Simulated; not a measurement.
# HF: geometry relaxation

HF, computed with RKS PBE0-D4/def2-TZVP.

Figures and captions count atoms from 1; the log counts them from 0 in places.

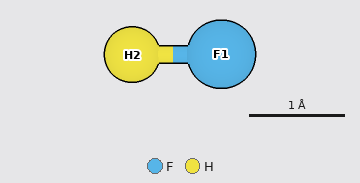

Fig. 1: The starting structure (ball-and-stick view, seen on its broad side; atoms are numbered from 1 in the order of the input). Bond lengths as drawn: F–H 0.94 Å.

### Input
```yaml
crystal:
  periodic: [false, false, false]
  atoms:
    - {symbol: F, position_ang: [-1.662882, -0.635188, -0.624208]}
    - {symbol: H, position_ang: [-1.610490, -0.354532, 0.274333]}
basis:
  gaussian: {orbitals: def2-TZVP}
hamiltonian: {xc: pbe0, dispersion: d4}
relax: {f_tol: 0.005, max_steps: 200}
```

Machine: 2 threads of Arm Neoverse V1, 23 GiB of memory available, shared host.

Run as:
```bash
dft run in.yaml --threads 2 --pin off --events-out ev --progress --plain --max-ram 4352MiB
```

### The program's output
```
Functional definition: PBE0
  name "PBE0"
  cite "Adamo & Barone, J. Chem. Phys. 110, 6158 (1999) doi:10.1063/1.478522"
  cite "Perdew, Burke & Ernzerhof, Phys. Rev. Lett. 77, 3865 (1996) doi:10.1103/PhysRevLett.77.3865"
  parent pbe
  parameter a = 0.25
  parameter kappa = 0.804
  parameter beta = 0.06672455060314922
  exchange = (1 - a)*pbe_x(kappa = kappa, mu = beta*pi^2/3) + a*exact_x
  correlation = pbe_c(beta = beta)
200 factors; their error is unknown
mean field evaluation 1: about -2730.4037 eV, gradient 3.1e1 eV
mean field evaluation 2: about -2729.0573 eV, gradient 4.6e1 eV
mean field evaluation 4: about -2731.7741 eV, gradient 1.4e-1 eV
mean field evaluation 8: about -2731.7868 eV, gradient 1.1e-2 eV
mean field -2731.78680810 eV, -100.3913135260 hartree, gradient 6.8e-6 eV, S^2 0.000000; 0 other end points of the search recorded, 0 dependent functions left out
the calculation of the forces begins
reference -2731.78681686 eV, -100.3913138481 hartree; 5, 5 occupied and 32, 32 virtual orbitals, 200 factors
relax step   1: F+E_penalty+E_count = -2731.78832884 eV  Δ(F+E_penalty+E_count) = +0.000e0 eV  max|allowed force component| = 1.213e0 eV/Å  Δτ_max = 0.0000 Å  (21 SCF iters, accepted)
these checks for a lower state are left out or cut short: starts, cluster_reference, orbital_swaps, neighbouring_geometries, increment
200 factors; their error is unknown
mean field evaluation 16: about -2731.7883 eV, gradient 3.4e-3 eV
mean field -2731.80097922 eV, -100.3918343053 hartree, gradient 2.4e-5 eV, S^2 0.000000; 0 other end points of the search recorded, 0 dependent functions left out
the calculation of the forces begins
reference -2731.80098773 eV, -100.3918346180 hartree; 5, 5 occupied and 32, 32 virtual orbitals, 200 factors
relax step   2: F+E_penalty+E_count = -2731.80249412 eV  Δ(F+E_penalty+E_count) = -1.417e-2 eV  max|allowed force component| = 2.783e-1 eV/Å  Δτ_max = 0.0089 Å  (25 SCF iters, accepted)
these checks for a lower state are left out or cut short: starts, cluster_reference, orbital_swaps, neighbouring_geometries, increment
200 factors; their error is unknown
mean field -2731.80169740 eV, -100.3918606977 hartree, gradient 2.5e-5 eV, S^2 0.000000; 0 other end points of the search recorded, 0 dependent functions left out
the calculation of the forces begins
reference -2731.80170583 eV, -100.3918610076 hartree; 5, 5 occupied and 32, 32 virtual orbitals, 200 factors
relax step   3: F+E_penalty+E_count = -2731.80321059 eV  Δ(F+E_penalty+E_count) = -7.165e-4 eV  max|allowed force component| = 1.716e-2 eV/Å  Δτ_max = 0.0026 Å  (25 SCF iters, accepted)
these checks for a lower state are left out or cut short: starts, cluster_reference, orbital_swaps, neighbouring_geometries, increment
200 factors; their error is unknown
mean field evaluation 32: about -2731.7890 eV, gradient 2.0e-5 eV
mean field -2731.80169950 eV, -100.3918607750 hartree, gradient 2.5e-5 eV, S^2 0.000000; 0 other end points of the search recorded, 0 dependent functions left out
the calculation of the forces begins
reference -2731.80170794 eV, -100.3918610851 hartree; 5, 5 occupied and 32, 32 virtual orbitals, 200 factors
relax step   4: F+E_penalty+E_count = -2731.80321283 eV  Δ(F+E_penalty+E_count) = -2.240e-6 eV  max|allowed force component| = 6.862e-3 eV/Å  Δτ_max = 0.0002 Å  (25 SCF iters, accepted)
these checks for a lower state are left out or cut short: starts, cluster_reference, orbital_swaps, neighbouring_geometries, increment
200 factors; their error is unknown
mean field -2731.80169997 eV, -100.3918607921 hartree, gradient 2.5e-5 eV, S^2 0.000000; 0 other end points of the search recorded, 0 dependent functions left out
the calculation of the forces begins
reference -2731.80170840 eV, -100.3918611022 hartree; 5, 5 occupied and 32, 32 virtual orbitals, 200 factors
relax step   5: F+E_penalty+E_count = -2731.80321326 eV  Δ(F+E_penalty+E_count) = -4.272e-7 eV  max|allowed force component| = 3.748e-6 eV/Å  Δτ_max = 0.0001 Å  (25 SCF iters, accepted)
200 factors; their error is unknown
mean field evaluation 64: about -2731.8017 eV, gradient 1.7e-4 eV
```

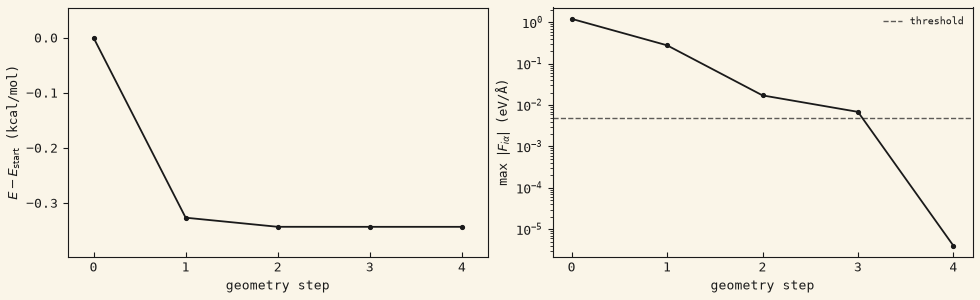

Fig. 2: Progress of the relaxation, step by step (the first geometry is step 0 here and step 1 in the log). The energy falls by 0.34 kcal/mol in 4 geometry steps. The largest force component goes from 1.2 to under 0.0001 eV/Å. The largest moves after the best rigid fit, 0.011 Å, are those of F1 and H2. Largest moves by element: H 0.011 Å, F 0.011 Å. Among the contacts that change: F1–H2 0.943 → 0.920 Å. (Atoms are counted from 1 in the order of the input.)

```
mean field -2731.80169997 eV, -100.3918607921 hartree, gradient 2.5e-5 eV, S^2 0.000000; 1 other end points of the search recorded, 0 dependent functions left out
the calculation of the forces begins
reference -2731.80170840 eV, -100.3918611022 hartree; 5, 5 occupied and 32, 32 virtual orbitals, 200 factors
Total energy: -2731.80322170 eV, -100.3919167147 hartree
Atom 0 at    -1.662250    -0.631801    -0.613364 Å, force     0.000000     0.000001     0.000004 eV/Å
Atom 1 at    -1.611122    -0.357919     0.263489 Å, force    -0.000000    -0.000001    -0.000004 eV/Å
Dipole moment:     0.022274     0.119318     0.382004 e Å
```

### Trajectory as extended XYZ (Å, eV, eV/Å), 5 frames, from step=1 to step=5
```
2
Properties=species:S:1:pos:R:3:forces:R:3 step=1 energy=-2731.78833
F    -1.6629   -0.6352   -0.6242    0.0707   0.3789   1.2132
H    -1.6105   -0.3545    0.2743   -0.0707  -0.3789  -1.2132
2
Properties=species:S:1:pos:R:3:forces:R:3 step=2 energy=-2731.80249
F    -1.6624   -0.6325   -0.6157    0.0162   0.0869   0.2783
H    -1.6110   -0.3572    0.2658   -0.0162  -0.0869  -0.2783
2
Properties=species:S:1:pos:R:3:forces:R:3 step=3 energy=-2731.80321
F    -1.6622   -0.6318   -0.6132   -0.0010  -0.0054  -0.0172
H    -1.6111   -0.3580    0.2633    0.0010   0.0054   0.0172
2
Properties=species:S:1:pos:R:3:forces:R:3 step=4 energy=-2731.80321
F    -1.6623   -0.6318   -0.6134    0.0004   0.0021   0.0069
H    -1.6111   -0.3579    0.2635   -0.0004  -0.0021  -0.0069
2
Properties=species:S:1:pos:R:3:forces:R:3 step=5 energy=-2731.80321
F    -1.6623   -0.6318   -0.6134    0.0000   0.0000   0.0000
H    -1.6111   -0.3579    0.2635    0.0000   0.0000   0.0000
```

### Summary

| quantity | value |
| --- | --- |
| outcome | converged |
| total energy | −2731.8032 eV |
| mean-field energy | −2731.8017 eV |
| dispersion energy | −0.0015 eV |
| SCF solution under orbital rotations | stable |
| largest force (length of the vector) at the end | under 0.001 eV/Å |
| dipole moment | 1.93 D |
| wall time | 0.95 s (CPU time 1.5 s) |
| peak memory | 0.41 GiB |
